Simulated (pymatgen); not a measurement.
# Simulated X-ray powder pattern of PbO

PbO is tetragonal, space group P4/nmm (No. 129). This is a computed pattern, not a measured one: kinematic X-ray intensities for Mo Kα radiation (0.7107 Å) from 1° to 35°, with B factors of 0.7 to 1.1 Å² and neutral spherical atoms. Lines under 2 % of the strongest are left out.

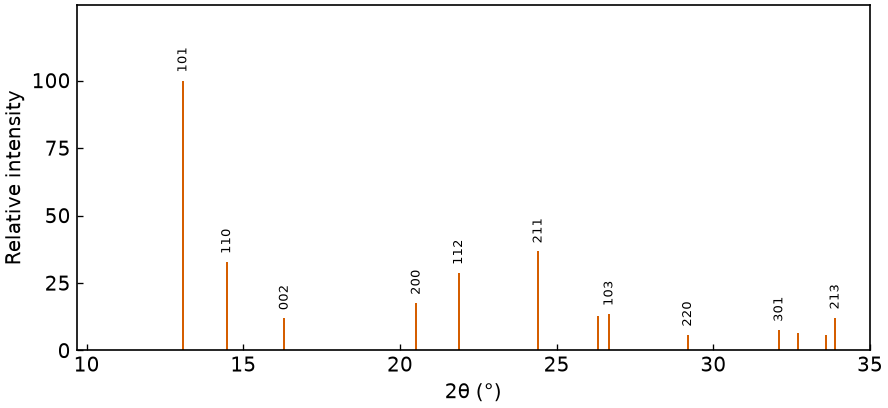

## Exercises

1. Where would the line at 14.47° stand with Co Kα radiation (1.79026 Å)?
2. (110) stands at 14.47° and (002) at 16.31°. What are a and c of this tetragonal cell?
3. Which spacing of lattice planes gives the strongest line?

## Answers

1. The spacing stays at 2.821 Å, so sin θ = 1.79026 / (2 × 2.821) = 0.3173 and 2θ = 37.0°.
2. (110) gives a = d√(h² + k²) = 2.821 × 1.414 = 3.99 Å; (002) gives c = 2d = 2 × 2.505 = 5.01 Å.
3. d = λ / (2 sin θ) = 0.7107 / (2 × sin 6.540°) = 3.120 Å; the planes are (101).

The run (pymatgen, X-ray powder pattern, PbO) took 2.4 s on 1 thread of Arm Neoverse N1, shared host.
